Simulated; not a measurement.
**Excited configurations of Br**

How tightly is the outer electron of Br held in higher orbitals? Ground state, ion and excited configurations are run in turn.

Program: a radial shooting solver on a logarithmic mesh, Libxc functionals. Level of theory: Dirac Kohn-Sham, PBEsol, spin-unpolarised, spherical densities, finite nucleus; open shells fill j = l - 1/2 first. These are calculated values, not measurements, unless marked.

**1. The system**

```
element            : bromine (Z = 35)
charge             : 0
electrons          : 35
configuration      : [Ar] 3d10 4s2 4p5
nuclear rms radius : 4.1629 fm
```

**2. Ground configuration: [Ar] 3d10 4s2 4p5**

Settings of this run:

```text
Z 35
configuration [Ar] 3d10 4s2 4p5
relativity Dirac
functional pbe_sol,pbe_sol
spin unpolarised
j_filling energy
nucleus finite rms 4.1629 fm
c 137.035999084
```

**3. The ion: [Ar] 3d10 4s2 4p4**

Settings, as their differences from step 2:

```diff
@@ -1,3 +1,3 @@
 Z 35
-configuration [Ar] 3d10 4s2 4p5
+configuration [Ar] 3d10 4s2 4p4
 relativity Dirac
```

**4. Outer electron in 4d: [Ar] 3d10 4s2 4p4 4d1**

Settings, as their differences from step 3:

```diff
@@ -1,3 +1,3 @@
 Z 35
-configuration [Ar] 3d10 4s2 4p4
+configuration [Ar] 3d10 4s2 4p4 4d1
 relativity Dirac
```

**5. Outer electron in 4f: [Ar] 3d10 4s2 4p4 4f1**

Settings, as their differences from step 4:

```diff
@@ -1,3 +1,3 @@
 Z 35
-configuration [Ar] 3d10 4s2 4p4 4d1
+configuration [Ar] 3d10 4s2 4p4 4f1
 relativity Dirac
```

**6. Outer electron in 5s: [Ar] 3d10 4s2 4p4 5s1**

Settings, as their differences from step 5:

```diff
@@ -1,3 +1,3 @@
 Z 35
-configuration [Ar] 3d10 4s2 4p4 4f1
+configuration [Ar] 3d10 4s2 4p4 5s1
 relativity Dirac
```

**7. Outer electron in 5d: [Ar] 3d10 4s2 4p4 5d1**

Settings, as their differences from step 6:

```diff
@@ -1,3 +1,3 @@
 Z 35
-configuration [Ar] 3d10 4s2 4p4 5s1
+configuration [Ar] 3d10 4s2 4p4 5d1
 relativity Dirac
```

**8. Outer electron in 6p: [Ar] 3d10 4s2 4p4 6p1**

Settings, as their differences from step 7:

```diff
@@ -1,3 +1,3 @@
 Z 35
-configuration [Ar] 3d10 4s2 4p4 5d1
+configuration [Ar] 3d10 4s2 4p4 6p1
 relativity Dirac
```

**9. Outer electron in 6d: [Ar] 3d10 4s2 4p4 6d1**

Settings, as their differences from step 8:

```diff
@@ -1,3 +1,3 @@
 Z 35
-configuration [Ar] 3d10 4s2 4p4 6p1
+configuration [Ar] 3d10 4s2 4p4 6d1
 relativity Dirac
```

**10. Outer electron in 6f: [Ar] 3d10 4s2 4p4 6f1**

Settings, as their differences from step 9:

```diff
@@ -1,3 +1,3 @@
 Z 35
-configuration [Ar] 3d10 4s2 4p4 6d1
+configuration [Ar] 3d10 4s2 4p4 6f1
 relativity Dirac
```

**11. Outer electron in 7s: [Ar] 3d10 4s2 4p4 7s1**

Settings, as their differences from step 10:

```diff
@@ -1,3 +1,3 @@
 Z 35
-configuration [Ar] 3d10 4s2 4p4 6f1
+configuration [Ar] 3d10 4s2 4p4 7s1
 relativity Dirac
```

**12. Outer electron in 7p: [Ar] 3d10 4s2 4p4 7p1**

Settings, as their differences from step 11:

```diff
@@ -1,3 +1,3 @@
 Z 35
-configuration [Ar] 3d10 4s2 4p4 7s1
+configuration [Ar] 3d10 4s2 4p4 7p1
 relativity Dirac
```

**Question.** What will these runs give? Wanted: for each run, outer orbital; excitation; binding; n*; quantum defect; <r>.

The runs gave:

```csv
outer orbital,excitation (eV),binding (eV),n*,quantum defect,<r> (bohr)
4d,10.497,1.847,2.714,1.286,8.122
4f,11.444,0.899,3.889,0.111,17.56
5s,8.570,3.774,1.899,3.101,5.649
5d,11.127,1.217,3.344,1.656,14.98
6p,11.025,1.318,3.212,2.788,15.65
6d,11.563,0.781,4.175,1.825,25.51
6f,11.897,0.447,5.519,0.481,44.68
7s,11.334,1.010,3.671,3.329,21.69
7p,11.523,0.820,4.073,2.927,26.13
```

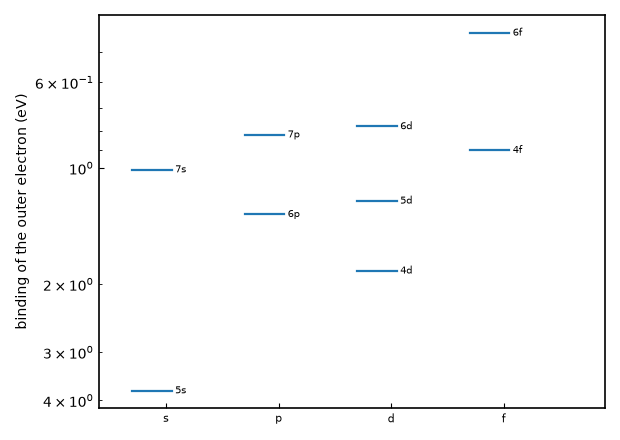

Term scheme by angular momentum, binding on a logarithmic scale.

What this shows: Binding is E(ion) − E, and n* = 1/√(2·binding) in atomic units. The Δ-SCF energy to the ion that was run is 12.343 eV (NIST's first ionisation energy, to the ion's ground state: 11.814 eV, measured). Mean quantum defects: d 1.59, f 0.30, s 3.22, p 2.86. They fall with l, since high-l orbitals stay out of the core. Self-interaction in the functional shifts them, so they are the method's values and not measured ones. Spin polarisation and multiplet splitting are left out, so open shells lie too high by an amount that depends on their filling.

**Sources of the measured values.**

NIST reports: ionisation energy of Br 11.8138 eV.

Time and hardware: 11 timed runs behind this took 0.1 to 0.21 s of wall time each (median 0.14 s), on one thread (processor not recorded).
